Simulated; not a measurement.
# Neighbours in SrMoO₃, shell by shell

SrMoO₃ (space group Pm3̄m, No. 221), with a = 3.951 Å. This is the relaxed structure, by PBEsol.

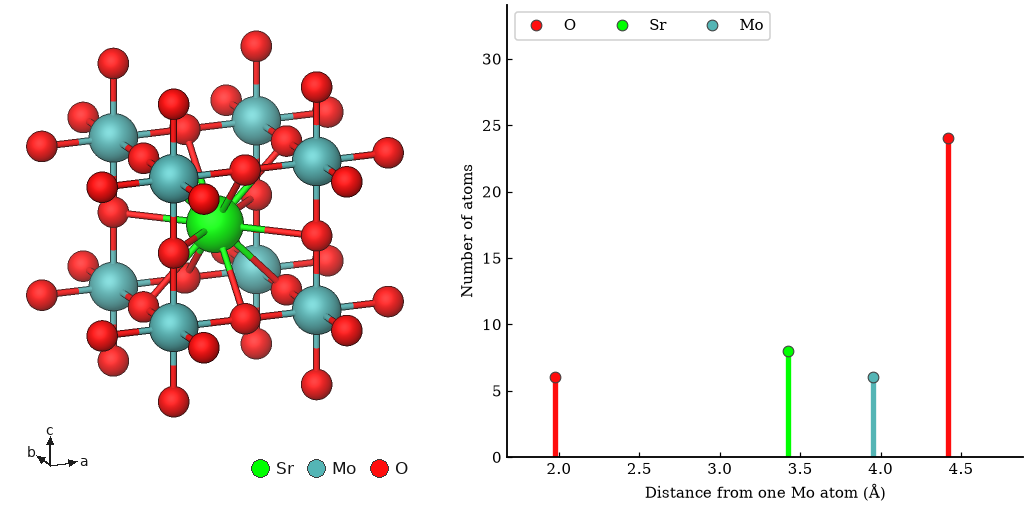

Counting outward from one Mo, the atoms come in shells: 6 O at 1.98 Å, 8 Sr at 3.42 Å, 6 Mo at 3.95 Å and 24 O at 4.42 Å. These are the distances at which a pair distribution function of the crystal peaks. The nearest other Mo atoms lie 3.95 Å away, 2.00 times as far as the first shell.

| distance (Å) | element | atoms |
| --- | --- | --- |
| 1.975 | O | 6 |
| 3.421 | Sr | 8 |
| 3.951 | Mo | 6 |
| 4.417 | O | 24 |

Cost of the run (cell relaxation, PBEsol, SrMoO3, 5 atoms, k-mesh 12×12×12, cutoff 420 eV): 9.6 s of wall time on 4 threads of Arm Neoverse V2, shared host.
